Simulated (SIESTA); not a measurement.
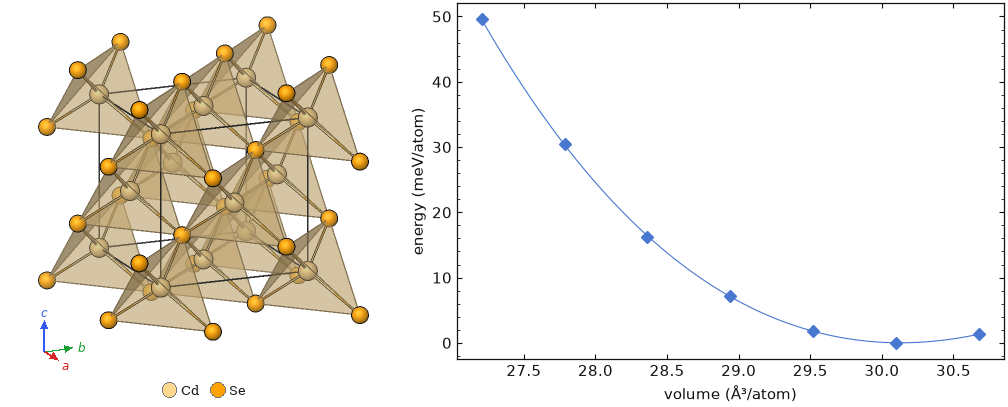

The plot gives the computed energy against volume for CdSe, space group F-43m (No. 216). The conventional cell is drawn beside the plot.

The given structure:
```xyz
2
Lattice="0.0000 3.0703 3.0703 3.0703 0.0000 3.0703 3.0703 3.0703 0.0000" Properties=species:S:1:pos:R:3 pbc="T T T"
Cd    0.0000    0.0000    0.0000
Se    1.5351    1.5351    1.5351
```

Computed with SIESTA 5.4.2: DFT in numerical atomic orbitals with pseudopotentials, no spin polarisation; energies at scaled volumes of the given cell, shape and fractions fixed, counted from the fit's minimum, third-order Birch-Murnaghan fit. Level: PBE.

```json
{"setting": "k mesh", "value": "8×8×8"}
{"setting": "occupations", "value": "Fermi–Dirac"}
{"setting": "smearing width", "value": "0.05 eV"}
{"setting": "potentials", "value": "PseudoDojo 0.4 standard NC"}
{"setting": "program settings", "value": "basis DZP, mesh cutoff 800 Ry"}
```

What equilibrium volume and bulk modulus follow from the curve?

Answer. A third-order Birch–Murnaghan fit gives V0 = 30.13 Å³/atom, B0 = 44 GPa and B′ = 6.1.

The computed values:

```tsv
volume (Å³/atom)	energy (meV/atom)
27.21	49.55
27.78	30.40
28.36	16.25
28.94	7.20
29.52	1.77
30.10	-0.06
30.68	1.35
```

Run time: the PBE equation of state behind this (2 atoms in its input) needed 2.1 min of wall time on one thread of Arm Neoverse V2. The host was shared with other jobs.
